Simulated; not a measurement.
## Lu₂Ga₃Ni: geometry relaxation (part 1 of 2)

The run: geometry relaxation of Lu₂Ga₃Ni (6 atoms in the cell). Method and program: DFT PBEsol, scalar-relativistic, plane waves, PAW, no spin polarisation.

The structure derives from a Materials Project entry. Figures and captions count atoms from 1; the log counts them from 0 in places.

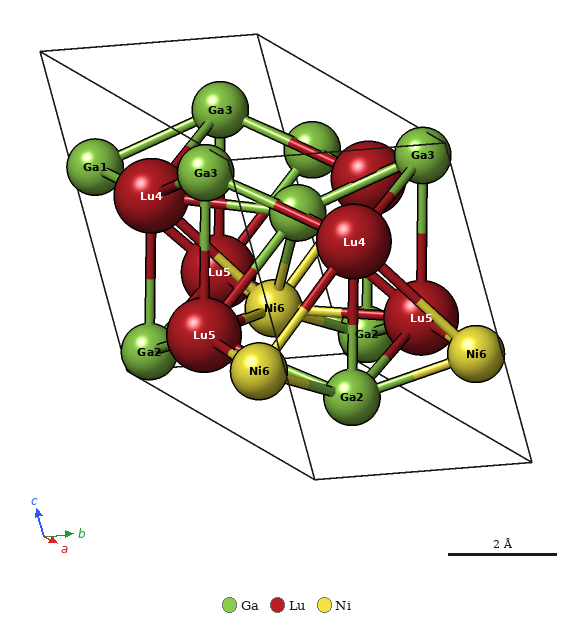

The starting structure (ball-and-stick view of the cell 2 times as large as that of the calculation, set on its symmetry axes, seen slightly off an axis; atoms are numbered from 1 in the order of the input). An atom can appear more than once, as a periodic image.

## The input
```yaml
crystal:
  lattice:
    - [5.02068746, -2.15208238, 0.0]
    - [5.02068746, 2.15208238, 0.0]
    - [-4.64838361, 0.0, 5.12017088]
  atoms:
    - { symbol: Ga, position: [0.149196, 0.149196, 0.688782] }
    - { symbol: Ga, position: [0.17549, 0.17549, 0.120438] }
    - { symbol: Ga, position: [0.837995, 0.837995, 0.905632] }
    - { symbol: Lu, position: [0.455597, 0.455597, 0.703472] }
    - { symbol: Lu, position: [0.548414, 0.548414, 0.299009] }
    - { symbol: Ni, position: [0.833308, 0.833308, 0.282666] }
basis:
  ecutwfc: 420
kpoints:
  mp_grid: { grid: [8, 8, 6] }
hamiltonian:
  xc: pbesol
scf:
  occupations: { method: gaussian, width: 0.05 }
output:
  forces: true
  stress: true
  eigenvalues: true
relax:
  adjacent_minimum: "off"
  f_tol: 0.005
  max_steps: 80
  cell: { stress_tol: 0.05 }
```

Run on 8 threads of Arm Neoverse V2, 24 GiB of memory available, shared host.

Run as:
```bash
dft run input.yaml --threads 8 --pin off --max-ram 14336MiB --backend cpu --events-out ev --progress --plain --runs-dir out
```

## Log
```
Engine: dft, aarch64-unknown-linux-gnu
Pseudopotentials: kind: paw
Pseudopotential: Ga, paw, valence charge 13, recommended cutoff 420 eV (normal), Ga.paw
Pseudopotential: Lu, paw, valence charge 25, recommended cutoff 420 eV (normal), Lu.paw
Pseudopotential: Ni, paw, valence charge 18, recommended cutoff 420 eV (normal), Ni.paw
Functional definition: PBEsol
  exchange = pbesol_x
  correlation = pbesol_c
Crystal: 6 atoms, lattice volume = 110.646 Å³
Basis set: ecut = 420 eV, 2171 PW (Γ), exchange–correlation on 80×80×96 points (8 copies of the dense FFT grid, shifted against one another)
Bands: 65, of which v1, the nominal top of the filled ones, is band 54 counted from 1 (53 counted from 0)
Symmetry: 2 space group operations
Space group: Cm (ITA 8), of the structure as read, at distance tolerance 4.8e-5 Å
k-points: 114 of 384 (time reversal used)
Non-local potential: Ga, projectors of the file, l = 0: 2, l = 1: 2, l = 2: 3, l = 3: 1
Non-local potential: Lu, projectors of the file, l = 0: 3, l = 1: 2, l = 2: 2, l = 3: 3
Non-local potential: Ni, projectors of the file, l = 0: 3, l = 1: 2, l = 2: 3, l = 3: 1
PAW form: soft (Blöchl's): semilocal exchange-correlation on the pseudo side does not see the compensation charge
PAW frozen core: Ga, regenerated for the run's functional, and the local potential with it (the file was generated under x = pbe(κ = 0.804, μ = 0.2195149727645171), c = pbe(β = 0.06672455060314922))
PAW frozen core: Lu, regenerated for the run's functional, and the local potential with it (the file was generated under x = pbe(κ = 0.804, μ = 0.2195149727645171), c = pbe(β = 0.06672455060314922))
PAW frozen core: Ni, regenerated for the run's functional, and the local potential with it (the file was generated under x = pbe(κ = 0.804, μ = 0.2195149727645171), c = pbe(β = 0.06672455060314922))
PAW one-centre angular grid: Ga, 590 points (default); XC on 64 Gauss nodes
PAW one-centre angular grid: Lu, 590 points (default); XC on 64 Gauss nodes
PAW one-centre angular grid: Ni, 590 points (default); XC on 64 Gauss nodes
Initial density: superposition of atomic densities (neutral atoms: chi_scale 0, normalization atom), corrected by the library's trained network
Initial wavefunctions: pseudopotential atomic-orbital guess
Functional: x = pbesol(κ = 0.804, μ = 0.12345679012345678), c = pbesol(β = 0.046)
SCF iter   1: F=—  HF=-46261.407977 eV  |F-HF|=—  |Δ(HF+E_count)|=         —  Δρ=9.91e-3  dr2=6.93e-2  ethr=1.77e-3  ⟨swp⟩=5.4  Hψ=31330  notcnv=0  defer=104
preconditioner: auto → Kerker (q_TF=auto, 2.713 Å⁻¹)  [metal: Δε(μ)=0.011 eV  Ē_g=13.577 eV  σ=0.050 eV  W_gap=0.12  n_scr=40 (ndim 8)  ℏωp=34.4 eV  f_vac=0.000  D(μ)=2.22/eV (n_scr^D=16)]
SCF iter   2: F=—  HF=-46261.398487 eV  |F-HF|=—  |Δ(HF+E_count)|=   9.49e-3  Δρ=3.29e-3  dr2=8.85e-3  ethr=6.48e-5  ⟨swp⟩=2.5  Hψ=15566  notcnv=0  defer=559
SCF iter   3: F=—  HF=-46261.397926 eV  |F-HF|=—  |Δ(HF+E_count)|=   5.61e-4  Δρ=9.02e-4  dr2=1.16e-3  ethr=8.27e-6  ⟨swp⟩=2.0  Hψ=10300  notcnv=0  defer=559
SCF iter   4: F=—  HF=-46261.397592 eV  |F-HF|=—  |Δ(HF+E_count)|=   3.35e-4  Δρ=6.03e-4  dr2=5.57e-4  ethr=1.08e-6  ⟨swp⟩=3.1  Hψ=16194  notcnv=0  defer=559
SCF iter   5: F=—  HF=-46261.397462 eV  |F-HF|=—  |Δ(HF+E_count)|=   1.29e-4  Δρ=3.03e-4  dr2=1.33e-4  ethr=5.21e-7  ⟨swp⟩=2.0  Hψ=12035  notcnv=0  defer=559
SCF iter   6: F=—  HF=-46261.397424 eV  |F-HF|=—  |Δ(HF+E_count)|=   3.79e-5  Δρ=1.14e-4  dr2=2.17e-5  ethr=1.24e-7  ⟨swp⟩=2.0  Hψ=12500  notcnv=0  defer=559
SCF iter   7: F=—  HF=-46261.397349 eV  |F-HF|=—  |Δ(HF+E_count)|=   7.56e-5  Δρ=9.63e-5  dr2=7.99e-6  ethr=2.03e-8  ⟨swp⟩=2.0  Hψ=12947  notcnv=0  defer=559
SCF iter   8: F=—  HF=-46261.397348 eV  |F-HF|=—  |Δ(HF+E_count)|=   1.21e-6  Δρ=2.67e-5  dr2=5.34e-7  ethr=7.47e-9  ⟨swp⟩=2.5  Hψ=12721  notcnv=0  defer=559
SCF iter   9: F=—  HF=-46261.397348 eV  |F-HF|=—  |Δ(HF+E_count)|=   5.94e-8  Δρ=1.36e-5  dr2=1.53e-7  ethr=9.35e-11  ⟨swp⟩=13.2  Hψ=53769  notcnv=0
SCF iter  10: F=-46261.397348 eV  HF=-46261.397348 eV  |F-HF|=2.56e-8  |Δ(HF+E_count)|=   1.50e-7  Δρ=5.78e-6  dr2=3.33e-8  ethr=9.35e-11  ⟨swp⟩=7.0  Hψ=35383  notcnv=0
SCF 1 converged in 10 iterations: F = -46261.397348 eV  dr2 = 3.33e-8
  greatest PAW one-centre occupation: 1.001 electrons in one spin orbital (limit 2), on the Ni atom at site 5 (counted from 0), in its partial waves of l = 1
relax step   1: F+E_penalty+E_count = -46261.39734755 eV  Δ(F+E_penalty+E_count) = +0.000e0 eV  max|allowed force component| = 1.999e-1 eV/Å  Δτ_max = 0.0000 Å  P = -4.638 GPa  Ω = 110.646 Å³  (10 SCF iters, dr2 threshold 1.00e-7 eV, accepted)
Crystal: 6 atoms, lattice volume = 103.048 Å³
Basis set: ecut = 420 eV, 2007 PW (Γ), exchange–correlation on 80×80×96 points (8 copies of the dense FFT grid, shifted against one another)
Initial density: handed on by an earlier stage of this run
Initial wavefunctions: those handed on with the density
iter 1 solved again at ethr=2.22e-4 eV; its pass at ethr=3.10e-3 eV (dr2=2.37e-1 eV) is discarded
SCF iter   1: F=—  HF=-46261.493916 eV  |F-HF|=—  |Δ(HF+E_count)|=         —  Δρ=1.60e-2  dr2=2.38e-1  ethr=2.22e-4  ⟨swp⟩=2.9  Hψ=48408  notcnv=0
preconditioner: auto → Kerker (q_TF=auto, 2.745 Å⁻¹)  [metal: Δε(μ)=0.009 eV  Ē_g=13.752 eV  σ=0.050 eV  W_gap=0.10  n_scr=38 (ndim 8)  ℏωp=35.7 eV  f_vac=0.000  D(μ)=2.89/eV (n_scr^D=16)]
SCF iter   2: F=—  HF=-46261.468943 eV  |F-HF|=—  |Δ(HF+E_count)|=   2.50e-2  Δρ=7.42e-3  dr2=6.26e-2  ethr=2.22e-4  ⟨swp⟩=3.1  Hψ=9995  notcnv=0
SCF iter   3: F=—  HF=-46261.462918 eV  |F-HF|=—  |Δ(HF+E_count)|=   6.02e-3  Δρ=2.97e-3  dr2=5.02e-3  ethr=5.85e-5  ⟨swp⟩=4.2  Hψ=16970  notcnv=0
SCF iter   4: F=—  HF=-46261.462318 eV  |F-HF|=—  |Δ(HF+E_count)|=   6.00e-4  Δρ=1.32e-3  dr2=2.52e-3  ethr=4.69e-6  ⟨swp⟩=3.0  Hψ=20212  notcnv=0  defer=227
SCF iter   5: F=—  HF=-46261.461066 eV  |F-HF|=—  |Δ(HF+E_count)|=   1.25e-3  Δρ=9.93e-4  dr2=1.15e-3  ethr=2.36e-6  ⟨swp⟩=2.6  Hψ=15371  notcnv=0  defer=227
SCF iter   6: F=—  HF=-46261.460759 eV  |F-HF|=—  |Δ(HF+E_count)|=   3.07e-4  Δρ=2.77e-4  dr2=1.28e-4  ethr=1.07e-6  ⟨swp⟩=2.2  Hψ=12079  notcnv=0  defer=227
SCF iter   7: F=—  HF=-46261.460640 eV  |F-HF|=—  |Δ(HF+E_count)|=   1.19e-4  Δρ=2.42e-4  dr2=3.85e-5  ethr=1.20e-7  ⟨swp⟩=3.3  Hψ=16737  notcnv=0  defer=227
SCF iter   8: F=—  HF=-46261.460634 eV  |F-HF|=—  |Δ(HF+E_count)|=   6.12e-6  Δρ=7.78e-5  dr2=4.12e-6  ethr=3.60e-8  ⟨swp⟩=2.7  Hψ=16205  notcnv=0  defer=227
SCF iter   9: F=—  HF=-46261.460631 eV  |F-HF|=—  |Δ(HF+E_count)|=   2.69e-6  Δρ=2.79e-5  dr2=7.36e-7  ethr=3.85e-9  ⟨swp⟩=3.0  Hψ=16634  notcnv=0  defer=227
SCF iter  10: F=-46261.460631 eV  HF=-46261.460631 eV  |F-HF|=4.17e-7  |Δ(HF+E_count)|=   2.56e-7  Δρ=1.48e-5  dr2=2.00e-7  ethr=5.61e-10  ⟨swp⟩=13.0  Hψ=53742  notcnv=0
SCF 2 converged in 10 iterations: F = -46261.460631 eV  dr2 = 2.00e-7
relax step   2: F+E_penalty+E_count = -46261.46063061 eV  Δ(F+E_penalty+E_count) = -6.328e-2 eV  max|allowed force component| = 1.528e-1 eV/Å  Δτ_max = 0.0482 Å  P = +2.139 GPa  Ω = 103.048 Å³  energy of the carried Pulay correction = +2.468e-3 eV  (10 SCF iters, dr2 threshold 6.00e-7 eV, accepted)
Crystal: 6 atoms, lattice volume = 105.378 Å³
Basis set: ecut = 420 eV, 2053 PW (Γ), exchange–correlation on 80×80×96 points (8 copies of the dense FFT grid, shifted against one another)
iter 1 solved again at ethr=3.00e-5 eV; its pass at ethr=3.10e-3 eV (dr2=3.22e-2 eV) is discarded
SCF iter   1: F=—  HF=-46261.493146 eV  |F-HF|=—  |Δ(HF+E_count)|=         —  Δρ=5.63e-3  dr2=3.36e-2  ethr=3.00e-5  ⟨swp⟩=2.7  Hψ=41046  notcnv=0
preconditioner: auto → Kerker (q_TF=auto, 2.735 Å⁻¹)  [metal: Δε(μ)=0.022 eV  Ē_g=13.782 eV  σ=0.050 eV  W_gap=0.24  n_scr=38 (ndim 8)  ℏωp=35.3 eV  f_vac=0.000  D(μ)=2.14/eV (n_scr^D=16)]
SCF iter   2: F=—  HF=-46261.488710 eV  |F-HF|=—  |Δ(HF+E_count)|=   4.44e-3  Δρ=2.66e-3  dr2=9.98e-3  ethr=3.00e-5  ⟨swp⟩=2.1  Hψ=8569  notcnv=0
SCF iter   3: F=—  HF=-46261.487439 eV  |F-HF|=—  |Δ(HF+E_count)|=   1.27e-3  Δρ=1.20e-3  dr2=8.60e-4  ethr=9.32e-6  ⟨swp⟩=3.1  Hψ=15436  notcnv=0
SCF iter   4: F=—  HF=-46261.487296 eV  |F-HF|=—  |Δ(HF+E_count)|=   1.43e-4  Δρ=6.11e-4  dr2=4.38e-4  ethr=8.03e-7  ⟨swp⟩=3.0  Hψ=17803  notcnv=0
SCF iter   5: F=—  HF=-46261.486979 eV  |F-HF|=—  |Δ(HF+E_count)|=   3.17e-4  Δρ=2.61e-4  dr2=1.28e-4  ethr=4.09e-7  ⟨swp⟩=2.0  Hψ=12765  notcnv=0
SCF iter   6: F=—  HF=-46261.486944 eV  |F-HF|=—  |Δ(HF+E_count)|=   3.46e-5  Δρ=1.58e-4  dr2=3.50e-5  ethr=1.20e-7  ⟨swp⟩=2.0  Hψ=12982  notcnv=0
SCF iter   7: F=—  HF=-46261.486938 eV  |F-HF|=—  |Δ(HF+E_count)|=   6.67e-6  Δρ=7.35e-5  dr2=3.43e-6  ethr=3.27e-8  ⟨swp⟩=2.0  Hψ=13475  notcnv=0
SCF iter   8: F=-46261.486933 eV  HF=-46261.486933 eV  |F-HF|=2.70e-7  |Δ(HF+E_count)|=   4.66e-6  Δρ=2.16e-5  dr2=3.74e-7  ethr=5.61e-10  ⟨swp⟩=6.9  Hψ=53448  notcnv=0
SCF 3 converged in 8 iterations: F = -46261.486933 eV  dr2 = 3.74e-7
relax step   3: F+E_penalty+E_count = -46261.48693261 eV  Δ(F+E_penalty+E_count) = -2.630e-2 eV  max|allowed force component| = 6.710e-2 eV/Å  Δτ_max = 0.0303 Å  P = -0.115 GPa  Ω = 105.378 Å³  energy of the carried Pulay correction = +1.693e-3 eV  (8 SCF iters, dr2 threshold 6.00e-7 eV, accepted)
Crystal: 6 atoms, lattice volume = 105.316 Å³
iter 1 solved again at ethr=3.05e-7 eV; its pass at ethr=3.10e-3 eV (dr2=3.27e-4 eV) is discarded
SCF iter   1: F=—  HF=-46261.488005 eV  |F-HF|=—  |Δ(HF+E_count)|=         —  Δρ=5.05e-4  dr2=3.11e-4  ethr=3.05e-7  ⟨swp⟩=3.0  Hψ=31629  notcnv=0
preconditioner: auto → Kerker (q_TF=auto, 2.736 Å⁻¹)  [metal: Δε(μ)=0.020 eV  Ē_g=13.757 eV  σ=0.050 eV  W_gap=0.22  n_scr=38 (ndim 8)  ℏωp=35.3 eV  f_vac=0.000  D(μ)=2.18/eV (n_scr^D=16)]
SCF iter   2: F=—  HF=-46261.487951 eV  |F-HF|=—  |Δ(HF+E_count)|=   5.37e-5  Δρ=3.00e-4  dr2=1.37e-4  ethr=2.91e-7  ⟨swp⟩=1.0  Hψ=7410  notcnv=0
SCF iter   3: F=—  HF=-46261.487855 eV  |F-HF|=—  |Δ(HF+E_count)|=   9.60e-5  Δρ=1.33e-4  dr2=1.28e-5  ethr=1.28e-7  ⟨swp⟩=2.0  Hψ=12823  notcnv=0
SCF iter   4: F=—  HF=-46261.487855 eV  |F-HF|=—  |Δ(HF+E_count)|=   4.45e-7  Δρ=8.30e-5  dr2=7.26e-6  ethr=1.19e-8  ⟨swp⟩=3.1  Hψ=15130  notcnv=0
SCF iter   5: F=—  HF=-46261.487853 eV  |F-HF|=—  |Δ(HF+E_count)|=   1.56e-6  Δρ=5.16e-5  dr2=2.65e-6  ethr=6.79e-9  ⟨swp⟩=2.0  Hψ=12246  notcnv=0
SCF iter   6: F=—  HF=-46261.487852 eV  |F-HF|=—  |Δ(HF+E_count)|=   8.31e-7  Δρ=1.75e-5  dr2=3.17e-7  ethr=2.47e-9  ⟨swp⟩=2.0  Hψ=12923  notcnv=0
SCF iter   7: F=-46261.487852 eV  HF=-46261.487852 eV  |F-HF|=4.53e-8  |Δ(HF+E_count)|=   5.97e-8  Δρ=5.16e-6  dr2=2.05e-8  ethr=2.63e-10  ⟨swp⟩=8.1  Hψ=45630  notcnv=0
SCF 4 converged in 7 iterations: F = -46261.487852 eV  dr2 = 2.05e-8
relax step   4: F+E_penalty+E_count = -46261.48785202 eV  Δ(F+E_penalty+E_count) = -9.194e-4 eV  max|allowed force component| = 3.957e-2 eV/Å  Δτ_max = 0.0075 Å  P = -0.019 GPa  Ω = 105.316 Å³  energy of the carried Pulay correction = +1.713e-3 eV  (7 SCF iters, dr2 threshold 2.81e-7 eV, accepted)
Crystal: 6 atoms, lattice volume = 105.350 Å³
iter 1 solved again at ethr=5.37e-7 eV; its pass at ethr=3.10e-3 eV (dr2=5.75e-4 eV) is discarded
SCF iter   1: F=—  HF=-46261.488590 eV  |F-HF|=—  |Δ(HF+E_count)|=         —  Δρ=7.28e-4  dr2=5.49e-4  ethr=5.37e-7  ⟨swp⟩=2.9  Hψ=32723  notcnv=0
preconditioner: auto → Kerker (q_TF=auto, 2.735 Å⁻¹)  [metal: Δε(μ)=0.021 eV  Ē_g=13.756 eV  σ=0.050 eV  W_gap=0.22  n_scr=38 (ndim 8)  ℏωp=35.3 eV  f_vac=0.000  D(μ)=2.24/eV (n_scr^D=16)]
SCF iter   2: F=—  HF=-46261.488498 eV  |F-HF|=—  |Δ(HF+E_count)|=   9.22e-5  Δρ=4.51e-4  dr2=2.62e-4  ethr=5.13e-7  ⟨swp⟩=1.0  Hψ=7410  notcnv=0
SCF iter   3: F=—  HF=-46261.488436 eV  |F-HF|=—  |Δ(HF+E_count)|=   6.17e-5  Δρ=1.60e-4  dr2=2.11e-5  ethr=2.45e-7  ⟨swp⟩=2.0  Hψ=12821  notcnv=0
SCF iter   4: F=—  HF=-46261.488370 eV  |F-HF|=—  |Δ(HF+E_count)|=   6.57e-5  Δρ=1.01e-4  dr2=9.90e-6  ethr=1.97e-8  ⟨swp⟩=3.0  Hψ=17737  notcnv=0
SCF iter   5: F=—  HF=-46261.488365 eV  |F-HF|=—  |Δ(HF+E_count)|=   4.94e-6  Δρ=7.62e-5  dr2=4.48e-6  ethr=9.25e-9  ⟨swp⟩=3.0  Hψ=14723  notcnv=0
SCF iter   6: F=—  HF=-46261.488363 eV  |F-HF|=—  |Δ(HF+E_count)|=   1.93e-6  Δρ=2.45e-5  dr2=5.44e-7  ethr=4.19e-9  ⟨swp⟩=2.5  Hψ=15167  notcnv=0
SCF iter   7: F=—  HF=-46261.488363 eV  |F-HF|=—  |Δ(HF+E_count)|=   9.67e-8  Δρ=9.47e-6  dr2=6.34e-8  ethr=9.14e-11  ⟨swp⟩=7.2  Hψ=50652  notcnv=0
SCF iter   8: F=-46261.488363 eV  HF=-46261.488363 eV  |F-HF|=6.80e-9  |Δ(HF+E_count)|=   3.45e-8  Δρ=3.58e-6  dr2=9.80e-9  ethr=5.92e-11  ⟨swp⟩=6.1  Hψ=35107  notcnv=0
SCF 5 converged in 8 iterations: F = -46261.488363 eV  dr2 = 9.80e-9
relax step   5: F+E_penalty+E_count = -46261.48836333 eV  Δ(F+E_penalty+E_count) = -5.113e-4 eV  max|allowed force component| = 6.482e-3 eV/Å  Δτ_max = 0.0129 Å  P = +0.007 GPa  Ω = 105.350 Å³  energy of the carried Pulay correction = +1.702e-3 eV  (8 SCF iters, dr2 threshold 9.78e-8 eV, accepted)
Crystal: 6 atoms, lattice volume = 105.351 Å³
iter 1 solved again at ethr=3.91e-8 eV; its pass at ethr=3.10e-3 eV (dr2=4.19e-5 eV) is discarded
SCF iter   1: F=—  HF=-46261.488462 eV  |F-HF|=—  |Δ(HF+E_count)|=         —  Δρ=1.71e-4  dr2=3.74e-5  ethr=3.91e-8  ⟨swp⟩=3.0  Hψ=36028  notcnv=0
preconditioner: auto → Kerker (q_TF=auto, 2.735 Å⁻¹)  [metal: Δε(μ)=0.018 eV  Ē_g=13.756 eV  σ=0.050 eV  W_gap=0.20  n_scr=38 (ndim 8)  ℏωp=35.3 eV  f_vac=0.000  D(μ)=2.27/eV (n_scr^D=16)]
SCF iter   2: F=—  HF=-46261.488460 eV  |F-HF|=—  |Δ(HF+E_count)|=   1.87e-6  Δρ=9.89e-5  dr2=1.69e-5  ethr=3.50e-8  ⟨swp⟩=1.0  Hψ=7410  notcnv=0
SCF iter   3: F=—  HF=-46261.488452 eV  |F-HF|=—  |Δ(HF+E_count)|=   8.30e-6  Δρ=3.36e-5  dr2=1.02e-6  ethr=1.58e-8  ⟨swp⟩=2.0  Hψ=13495  notcnv=0
SCF iter   4: F=—  HF=-46261.488386 eV  |F-HF|=—  |Δ(HF+E_count)|=   6.62e-5  Δρ=2.32e-5  dr2=5.23e-7  ethr=9.49e-10  ⟨swp⟩=3.0  Hψ=18026  notcnv=0
SCF iter   5: F=—  HF=-46261.488385 eV  |F-HF|=—  |Δ(HF+E_count)|=   5.85e-7  Δρ=1.21e-5  dr2=1.19e-7  ethr=4.89e-10  ⟨swp⟩=3.0  Hψ=14645  notcnv=0
SCF iter   6: F=—  HF=-46261.488385 eV  |F-HF|=—  |Δ(HF+E_count)|=   2.84e-8  Δρ=4.90e-6  dr2=1.89e-8  ethr=1.11e-10  ⟨swp⟩=2.1  Hψ=13327  notcnv=0
SCF iter   7: F=—  HF=-46261.488385 eV  |F-HF|=—  |Δ(HF+E_count)|=  3.78e-10  Δρ=2.53e-6  dr2=4.46e-9  ethr=7.03e-12  ⟨swp⟩=8.6  Hψ=45367  notcnv=0
SCF iter   8: F=-46261.488385 eV  HF=-46261.488385 eV  |F-HF|=1.60e-10  |Δ(HF+E_count)|=   4.71e-9  Δρ=7.52e-7  dr2=4.04e-10  ethr=4.16e-12  ⟨swp⟩=6.6  Hψ=34268  notcnv=0
SCF 6 converged in 8 iterations: F = -46261.488385 eV  dr2 = 4.04e-10
relax step   6: F+E_penalty+E_count = -46261.48838532 eV  Δ(F+E_penalty+E_count) = -2.199e-5 eV  max|allowed force component| = 3.879e-3 eV/Å  Δτ_max = 0.0021 Å  P = +0.004 GPa  Ω = 105.351 Å³  energy of the carried Pulay correction = +1.702e-3 eV  (8 SCF iters, dr2 threshold 7.52e-9 eV, accepted)
Basis set: ecut = 420 eV, 2053 PW (Γ), exchange–correlation on 72×72×96 points (8 copies of the dense FFT grid, shifted against one another)
Initial wavefunctions: pseudopotential atomic-orbital guess (no wavefunctions were taken with the density)
iter 1 solved again at ethr=7.82e-9 eV; its pass at ethr=3.10e-3 eV (dr2=8.37e-6 eV) is discarded
```

Run time: the PBEsol cell relaxation behind this (6 atoms in its input) needed 1.9 min of wall time on 8 threads of Arm Neoverse V2. The machine was shared with other jobs. The program was a development build.
